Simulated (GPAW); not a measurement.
# The two refractive indices of PbI₂

PbI₂, trigonal, space group P3̄m1 (No. 164); a = 4.671 Å and c = 7.812 Å. The run used PBE in GPAW, with local fields in the random-phase approximation (RPA), on a mesh of 12 × 12 × 6 k-points.

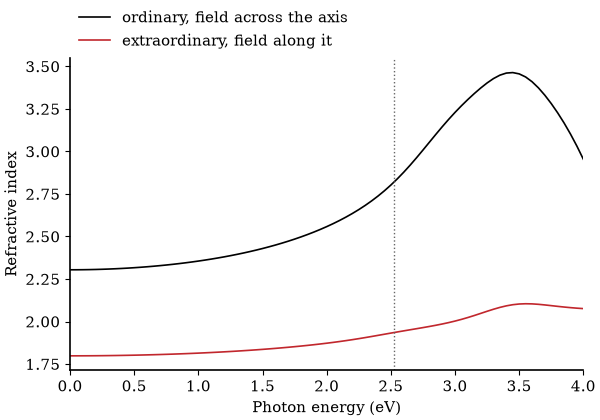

| photon energy (eV) | ordinary | extraordinary | difference |
| --- | --- | --- | --- |
| 0 | 2.304 | 1.798 | −0.506 |
| 1 | 2.355 | 1.814 | −0.541 |
| 2 | 2.558 | 1.872 | −0.686 |

In this calculation the crystal is optically negative below the gap: light polarised along the optic axis sees the lower index, and the difference far below the gap is −0.506. At 2.4 eV, just below the smallest vertical gap on the mesh of 2.53 eV, it is −0.819. The dotted line marks that gap.

Small bumps, above all near the onset, can be left over from the k-mesh. Excitons, which would raise the index near the gap, are left out. Two errors of the gap work against each other: PBE as a rule makes it too small, and leaving out spin–orbit coupling, which is sizeable for Pb and I, as a rule makes it too large.

Wall times in the study that this comes from, which may hold more runs than are used here (GPAW, PBE, PbI2, 3 atoms, cutoff 450 eV), all on 1 thread of AMD EPYC 7B13 (Zen 3), shared host:

| run | k-mesh | local-field cutoff | wall time |
| --- | --- | --- | --- |
| SCF | 6×6×3 | – | 15 s |
| states at fixed density | 12×12×6 | – | 11 min |
| dielectric function | 12×12×6 | 60 eV | 96 s |

Each time is that of one step. Some steps read the files of earlier runs, which need not all be listed here.
